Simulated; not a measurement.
**The first electron to leave Te¹¹⁺**

Aim: remove one electron from each of the outer sub-shells of Te¹¹⁺ ([Kr] 4d(3/2: 4, 5/2: 1)) in turn, let the ion relax, and find the cheapest removal. The parent's configuration is the lowest that an earlier search found at this level.

The numbers are computed with a radial shooting solver on a logarithmic mesh, Libxc functionals (Dirac Kohn-Sham, relativistic LDA (MacDonald-Vosko exchange, VWN5 correlation), spin-unpolarised, spherical densities, finite nucleus), except any that are marked as measured or tabulated.

### Step 1. What is computed

```
element            : tellurium (Z = 52)
charge             : +11
electrons          : 41
configuration      : [Kr] 4d(3/2: 4, 5/2: 1)
nuclear rms radius : 4.7423 fm
```

In the logs a row gives level, spin channel, occupation and eigenvalue; Etot, Ekin, Encl (electron-nucleus), Eh (Hartree) and Exc are energies, all in hartree; err is the last residual, it the number of iterations.

A shell typed twice in an input gives the lower j, then the higher j.

### Step 2. The parent, Te¹¹⁺

The parent was computed earlier with the same settings: E = -6741.865578 hartree. Its outer levels (eV):

```csv
level,occupation,energy (eV)
3p3/2,4,-999.10
3d3/2,4,-780.27
3d5/2,6,-769.50
4s1/2,2,-361.64
4p1/2,2,-317.42
4p3/2,4,-306.39
4d3/2,4,-233.16
4d5/2,1,-231.20
```

### Step 3. Remove 4d5/2: [Kr] 4d(3/2: 4, 5/2: 0)

Settings of this run:

```text
Z 52
configuration [Kr] 4d4 4d0
relativity Dirac
functional lda_x_rel,vwn5
spin unpolarised
j_filling energy
nucleus finite rms 4.7423 fm
c 137.035999084
```

The log of the run:

```text
1s1/2   1   2.0000       -1163.88439428
2s1/2   1   2.0000        -186.53229111
2p1/2   1   2.0000        -175.59846000
2p3/2   1   4.0000        -165.60548571
3s1/2   1   2.0000         -44.27348246
3p1/2   1   2.0000         -39.74590604
3p3/2   1   4.0000         -37.86807452
3d3/2   1   4.0000         -29.83729089
3d5/2   1   6.0000         -29.44071852
4s1/2   1   2.0000         -14.29519267
4p1/2   1   2.0000         -12.65922581
4p3/2   1   4.0000         -12.24309131
4d3/2   1   4.0000          -9.52553175
4d5/2   1   0.0000          -9.45008719
Etot -6732.894634484718
Ekin 7103.105563545568
Encl -15990.463642183837
Eh 2306.189356812506
Exc -151.72591265895397
err 6.726838161740886e-09
it 14
```

E − E(parent) = 244.11 eV.

### Step 4. Remove 4d3/2: [Kr] 4d(3/2: 3, 5/2: 1)

Input: that of step 3 with these lines changed.

```diff
@@ -1,3 +1,3 @@
 Z 52
-configuration [Kr] 4d4 4d0
+configuration [Kr] 4d3 4d1
 relativity Dirac
```

The log of the run:

```text
1s1/2   1   2.0000       -1163.89529092
2s1/2   1   2.0000        -186.54151440
2p1/2   1   2.0000        -175.60817361
2p3/2   1   4.0000        -165.61507228
3s1/2   1   2.0000         -44.28044226
3p1/2   1   2.0000         -39.75291061
3p3/2   1   4.0000         -37.87503284
3d3/2   1   4.0000         -29.84431921
3d5/2   1   6.0000         -29.44772096
4s1/2   1   2.0000         -14.29915248
4p1/2   1   2.0000         -12.66304749
4p3/2   1   4.0000         -12.24675352
4d3/2   1   3.0000          -9.52891633
4d5/2   1   1.0000          -9.45342669
Etot -6732.819167386427
Ekin 7102.880497713313
Encl -15989.902498596586
Eh 2305.9185004765504
Exc -151.7156669797044
err 6.73025712977386e-09
it 14
```

E − E(parent) = 246.17 eV.

### Step 5. Remove 4p3/2: [Ar] 3d10 4s2 4p(1/2: 2, 3/2: 3) 4d(3/2: 4, 5/2: 1)

Input: that of step 4 with these lines changed.

```diff
@@ -1,3 +1,3 @@
 Z 52
-configuration [Kr] 4d3 4d1
+configuration [Ar] 3d10 4s2 4p2 4p3 4d4 4d1
 relativity Dirac
```

The log of the run:

```text
1s1/2   1   2.0000       -1164.02101708
2s1/2   1   2.0000        -186.58874003
2p1/2   1   2.0000        -175.66539478
2p3/2   1   4.0000        -165.66925973
3s1/2   1   2.0000         -44.32998044
3p1/2   1   2.0000         -39.80311123
3p3/2   1   4.0000         -37.92500039
3d3/2   1   4.0000         -29.88930895
3d5/2   1   6.0000         -29.49277533
4s1/2   1   2.0000         -14.32962917
4p1/2   1   2.0000         -12.69267610
4p3/2   1   3.0000         -12.27534403
4d3/2   1   4.0000          -9.55471719
4d5/2   1   1.0000          -9.47895125
Etot -6730.099934114324
Ekin 7100.115210616867
Encl -15982.631458729735
Eh 2304.026567276394
Exc -151.6102532778506
err 7.235666919562863e-09
it 14
```

E − E(parent) = 320.16 eV.

### Step 6. Remove 4p1/2: [Ar] 3d10 4s2 4p(1/2: 1, 3/2: 4) 4d(3/2: 4, 5/2: 1)

Input: that of step 5 with these lines changed.

```diff
@@ -1,3 +1,3 @@
 Z 52
-configuration [Ar] 3d10 4s2 4p2 4p3 4d4 4d1
+configuration [Ar] 3d10 4s2 4p1 4p4 4d4 4d1
 relativity Dirac
```

The log of the run:

```text
1s1/2   1   2.0000       -1164.06342409
2s1/2   1   2.0000        -186.61839793
2p1/2   1   2.0000        -175.69572777
2p3/2   1   4.0000        -165.69921293
3s1/2   1   2.0000         -44.35512960
3p1/2   1   2.0000         -39.82845682
3p3/2   1   4.0000         -37.95008657
3d3/2   1   4.0000         -29.91470142
3d5/2   1   6.0000         -29.51809572
4s1/2   1   2.0000         -14.34255048
4p1/2   1   1.0000         -12.70509401
4p3/2   1   4.0000         -12.28716963
4d3/2   1   4.0000          -9.56551213
4d5/2   1   1.0000          -9.48958777
Etot -6729.68230585796
Ekin 7098.787522406077
Encl -15979.989895612693
Eh 2303.098396174869
Exc -151.57832882621332
err 7.212719139670282e-09
it 14
```

E − E(parent) = 331.52 eV.

### Step 7. What came out

```csv
case,final configuration,Δ-SCF (eV),−ε of the level emptied (eV)
remove 4d5/2,"[Kr] 4d(3/2: 4, 5/2: 0)",244.11,231.20
remove 4d3/2,"[Kr] 4d(3/2: 3, 5/2: 1)",246.17,233.16
remove 4p3/2,"[Ar] 3d10 4s2 4p(1/2: 2, 3/2: 3) 4d(3/2: 4, 5/2: 1)",320.16,306.39
remove 4p1/2,"[Ar] 3d10 4s2 4p(1/2: 1, 3/2: 4) 4d(3/2: 4, 5/2: 1)",331.52,317.42
```

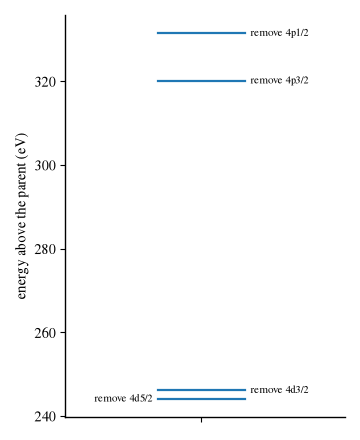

Cost of each removal (blue) and rearrangement (red).

**Reading.** Removal from 4d5/2 costs least (244.11 eV), ahead of 4d3/2 (246.17 eV). 4d5/2 is also the highest occupied level of the parent. NIST lists 245 eV (theoretical), between the same two configurations. Spin polarisation and multiplet splitting are left out, so open shells lie too high by an amount that depends on their filling.

Time and hardware: 5 timed runs behind this took 0.1 to 0.12 s of wall time each (median 0.11 s), on one thread (processor not recorded).
